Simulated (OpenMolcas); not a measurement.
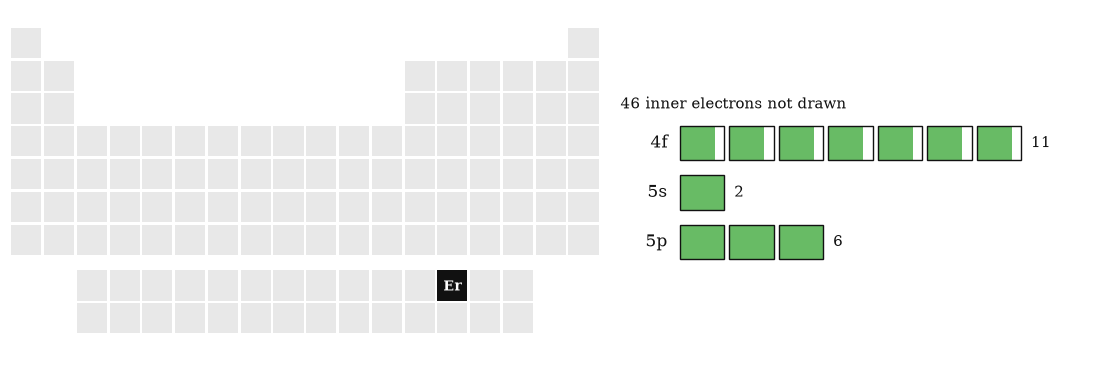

Left, the place of erbium in the periodic table; right, the outer shells of the leading configuration of the lowest level: a box for each of the 2l + 1 orbitals, shaded by the share of the shell that is filled, with the electron count at the right.

# Multiconfigurational calculation for Er³⁺ (part 1 of 2)

Er³⁺, among 6 point charges of −2 e at 2.66 Å, octahedron (Oh), whose field is part of the energies. Computed at this level: state-averaged CASSCF, active space 11 electrons in the shell 4f, basis ANO-RCC-VDZP, DKH2 scalar Hamiltonian, spin-orbit coupling by RASSI with atomic mean-field integrals (OpenMolcas).

## Input
```
&GATEWAY
Coord
1

Er 0.0 0.0 0.0
Basis=ANO-RCC-VDZP
Group=XYZ
NoMove
AngMom=0.0 0.0 0.0
AMFI
XField
3 Angstrom 0
2.660000 0.000000 0.000000 -2.000000
0.000000 2.660000 0.000000 -2.000000
0.000000 0.000000 2.660000 -2.000000
&SEWARD
&RASSCF
FileOrb=start.orb
Symmetry=2
Spin=4
nActEl=11 0 0
Inactive=15 12
Ras2=0 7
CIRoot=35 35 1
SDav=35
CIMx=300
Iter=120 100
PrWF=0.3
OrbListing=Nothing
MaxOrb=0
>>> COPY $Project.JobIph JOB001
&RASSCF
FileOrb=start.orb
Symmetry=2
Spin=2
nActEl=11 0 0
Inactive=15 12
Ras2=0 7
CIRoot=112 112 1
SDav=112
CIMx=300
Iter=120 100
PrWF=0.3
OrbListing=Nothing
MaxOrb=0
CIOnly
>>> COPY $Project.JobIph JOB002
&RASSI
NrOfJobIphs=2 30 73
1 2 3 4 5 6 7 8 9 10 11 12 13 14 15 16 17 18 19 20 21 22 23 24 25 26 27
28 29 30
1 2 3 4 5 6 7 8 9 10 11 12 13 14 15 16 17 18 19 20 21 22 23 24 25 26 27
28 29 30 31 32 33 34 35 36 37 38 39 40 41 42 43 44 45 46 47 48 49 50 51
52 53 54 55 56 57 58 59 60 61 62 63 64 65 66 67 68 69 70 71 72 73
IphNames
JOB001
JOB002
EJob
SpinOrbit
DIPRint=1.0
SOCoupling=1000.0
Subsets=2
Property=9
'ANGMOM' 1 'ANGMOM' 2 'ANGMOM' 3 'MLTPL  1' 1 'MLTPL  1' 2 'MLTPL  1' 3
'AMFI' 1 'AMFI' 2 'AMFI' 3
SOProperty=3
'ANGMOM' 1 'ANGMOM' 2 'ANGMOM' 3
```

The file start.orb holds starting orbitals from an earlier step. A driver script formed the levels outside the program, from RASSI's spin-orbit matrix and the active-space energies, averaged over the components of each term or state.

Hardware: 1 thread of Arm Neoverse V2, 128 GiB of memory available, shared host.

Launched with:
```bash
OMP_NUM_THREADS=1 MOLCAS_MEM=2252 MOLCAS_PROJECT=a pymolcas a.inp > a.log  # once for each step of the input, in one work folder
```

## Log (extracts)
```
--- SEWARD ---
Basis set label: ER.ANO-RCC...7S6P4D2F1G.

      Electronic valence basis set:
      ------------------
      Associated Effective Charge  68.000000 au
      Associated Actual Charge     68.000000 au
      Nuclear Model: Point charge

      Shell  nPrim  nBasis  Cartesian Spherical Contaminant
         s      25       7        X
         p      22       6        X
         d      15       4                 X
         f      11       2                 X
         g       4       1                 X
                  Relativistic Douglas-Kroll-Hess integrals:
                    - DKH order of Hamiltonian: 2
                    - DKH order of Properties : 0
                  Atomic mean-field integrals
--- RASSCF ---
Wave function specifications:
      -----------------------------

      Number of closed shell electrons          54
      Number of electrons in active shells      11
      Max number of holes in RAS1 space          0
      Max nr of electrons in RAS3 space          0
      Number of inactive orbitals               27
      Number of active orbitals                  7
      Number of secondary orbitals              34
      Spin quantum number                      1.5
      State symmetry                             2
Orbital specifications:
      -----------------------

      Symmetry species                           1   2
                                                ag  au
      Frozen orbitals                            0   0
      Inactive orbitals                         15  12
      Active orbitals                            0   7
      RAS1 orbitals                              0   0
      RAS2 orbitals                              0   7
      RAS3 orbitals                              0   0
      Secondary orbitals                        21  13
      Deleted orbitals                           0   0
      Number of basis functions                 36  32
      Number of CSFs                            35
      Number of root(s) required                35
      Iter CI   SX   CI       RASSCF       Energy    max ROT     max BLB   max BLB  Level Ln srch  Step   QN
          iter iter root      energy       change     param      element    value   shift minimum  type update
 Nr of preliminary CI iterations:   1
      Total energies have been shifted. Add               -13000.00 au
        1   1    8    0   -79.87384802    0.00E+00  -6.58E-02   16  29 2  3.68E-01*  0.00   0.00    SX    NO
        2   1    8    0   -79.90631735   -3.25E-02*  7.32E-02   14  27 2 -3.66E-01*  0.00   0.00    SX    NO
        3   1    8    0   -79.88542088    2.09E-02* -7.37E-02   16  29 2  4.10E-01*  0.00   0.00    SX    NO
        4   1    9    0   -79.89171246   -6.29E-03* -7.60E-02   14  27 2 -3.82E-01*  0.00   0.00    SX    NO
        5   1    8    0   -79.87056863    2.11E-02* -4.12E-02   14  27 2  4.33E-01*  0.00   0.49    SX   YES
        6   1    7    0   -80.02561383   -1.55E-01*  2.40E-03   14  27 2 -2.25E-02*  0.00   0.94    QN   YES
        7   1    7    0   -80.02614167   -5.28E-04*  5.28E-04   14  27 2  5.23E-03*  0.00   0.85    QN   YES
        8   1    6    0   -80.02616284   -2.12E-05* -3.26E-05   16  29 2  1.60E-04*  0.00   1.03    QN   YES
        9   1    5    0   -80.02616290   -6.30E-08*  4.05E-06   10  23 2  2.23E-05   0.00   1.10    QN   YES
       10   1    3    0   -80.02616290   -7.19E-10  -2.37E-07   15  17 1  8.58E-07   0.00   1.01    QN   YES
      Convergence after 10 iterations
       11   1    3    0   -80.02616290    4.37E-11  -2.37E-07   16  25 2  1.37E-07   0.00   1.01    QN   YES
      Natural orbitals and occupation numbers for root  1
      sym 2:   1.499957   1.796020   1.568037   1.499957   1.499957   1.568037   1.568037
      Natural orbitals and occupation numbers for root  2
      sym 2:   1.859483   1.271463   1.537211   1.408237   1.661212   1.475342   1.787052
      Natural orbitals and occupation numbers for root  3
      sym 2:   1.263251   1.881817   1.787689   1.674869   1.382944   1.544682   1.464747
::    RASSCF root number  1 Total energy: -13080.10930852
::    RASSCF root number  2 Total energy: -13080.10920672
::    RASSCF root number  3 Total energy: -13080.10920672
::    RASSCF root number  4 Total energy: -13080.10920672
::    RASSCF root number  5 Total energy: -13080.10912416
::    RASSCF root number  6 Total energy: -13080.10912416
::    RASSCF root number  7 Total energy: -13080.10912416
::    RASSCF root number  8 Total energy: -13080.10852173
::    RASSCF root number  9 Total energy: -13080.10851135
::    RASSCF root number 10 Total energy: -13080.10851135
::    RASSCF root number 11 Total energy: -13080.10851135
::    RASSCF root number 12 Total energy: -13080.10850683
::    RASSCF root number 13 Total energy: -13080.10850683
::    RASSCF root number 14 Total energy: -13080.02684348
::    RASSCF root number 15 Total energy: -13080.02631648
::    RASSCF root number 16 Total energy: -13080.02631648
::    RASSCF root number 17 Total energy: -13080.02631648
::    RASSCF root number 18 Total energy: -13080.02618666
::    RASSCF root number 19 Total energy: -13080.02578395
::    RASSCF root number 20 Total energy: -13080.02578395
::    RASSCF root number 21 Total energy: -13080.02578395
::    RASSCF root number 22 Total energy: -13079.97982397
::    RASSCF root number 23 Total energy: -13079.97933444
::    RASSCF root number 24 Total energy: -13079.97933444
::    RASSCF root number 25 Total energy: -13079.97933444
::    RASSCF root number 26 Total energy: -13079.97897124
::    RASSCF root number 27 Total energy: -13079.97897124
::    RASSCF root number 28 Total energy: -13079.97809299
::    RASSCF root number 29 Total energy: -13079.97809299
::    RASSCF root number 30 Total energy: -13079.97809299
--- RASSCF ---
Wave function specifications:
      -----------------------------

      Number of closed shell electrons          54
      Number of electrons in active shells      11
      Max number of holes in RAS1 space          0
      Max nr of electrons in RAS3 space          0
      Number of inactive orbitals               27
      Number of active orbitals                  7
      Number of secondary orbitals              34
      Spin quantum number                      0.5
      State symmetry                             2
Orbital specifications:
      -----------------------

      Symmetry species                           1   2
                                                ag  au
      Frozen orbitals                            0   0
      Inactive orbitals                         15  12
      Active orbitals                            0   7
      RAS1 orbitals                              0   0
      RAS2 orbitals                              0   7
      RAS3 orbitals                              0   0
      Secondary orbitals                        21  13
      Deleted orbitals                           0   0
      Number of basis functions                 36  32
      Number of CSFs                           112
      Number of root(s) required               112
      Iter CI   SX   CI       RASSCF       Energy    max ROT     max BLB   max BLB  Level Ln srch  Step   QN
          iter iter root      energy       change     param      element    value   shift minimum  type update
 Nr of preliminary CI iterations:   1
        1   1    0    0-13079.90126337    0.00E+00   0.00E+00   17  30 2 -1.11E-02*  0.00   0.00    SX    NO
      Natural orbitals and occupation numbers for root  1
      sym 2:   1.530984   1.605478   1.556049   1.568824   1.557479   1.604659   1.576527
      Natural orbitals and occupation numbers for root  2
      sym 2:   1.553113   1.527795   1.603834   1.558025   1.599132   1.580770   1.577330
      Natural orbitals and occupation numbers for root  3
      sym 2:   1.556999   1.526216   1.554094   1.600668   1.580397   1.583204   1.598423
::    RASSCF root number  1 Total energy: -13080.02767467
::    RASSCF root number  2 Total energy: -13080.02767467
::    RASSCF root number  3 Total energy: -13080.02767467
::    RASSCF root number  4 Total energy: -13080.02763776
::    RASSCF root number  5 Total energy: -13080.02763776
::    RASSCF root number  6 Total energy: -13080.02763776
::    RASSCF root number  7 Total energy: -13080.02757264
::    RASSCF root number  8 Total energy: -13080.02757264
::    RASSCF root number  9 Total energy: -13080.02755697
::    RASSCF root number 10 Total energy: -13080.02755697
::    RASSCF root number 11 Total energy: -13080.02755697
::    RASSCF root number 12 Total energy: -13080.00082037
::    RASSCF root number 13 Total energy: -13080.00075345
::    RASSCF root number 14 Total energy: -13080.00075345
::    RASSCF root number 15 Total energy: -13080.00075345
::    RASSCF root number 16 Total energy: -13080.00071676
::    RASSCF root number 17 Total energy: -13080.00071676
::    RASSCF root number 18 Total energy: -13080.00052584
::    RASSCF root number 19 Total energy: -13080.00052584
::    RASSCF root number 20 Total energy: -13080.00052584
::    RASSCF root number 21 Total energy: -13079.98667352
::    RASSCF root number 22 Total energy: -13079.98667352
::    RASSCF root number 23 Total energy: -13079.98667352
::    RASSCF root number 24 Total energy: -13079.98650936
::    RASSCF root number 25 Total energy: -13079.98650936
::    RASSCF root number 26 Total energy: -13079.98641705
::    RASSCF root number 27 Total energy: -13079.98641705
::    RASSCF root number 28 Total energy: -13079.98641705
::    RASSCF root number 29 Total energy: -13079.98626300
::    RASSCF root number 30 Total energy: -13079.98574028
```

(Continued in part 2.) Outcome of the run: converged.

Cost: the OpenMolcas run behind this needed 24 s (wall time) on one thread of Arm Neoverse V2. The machine was shared with other jobs.
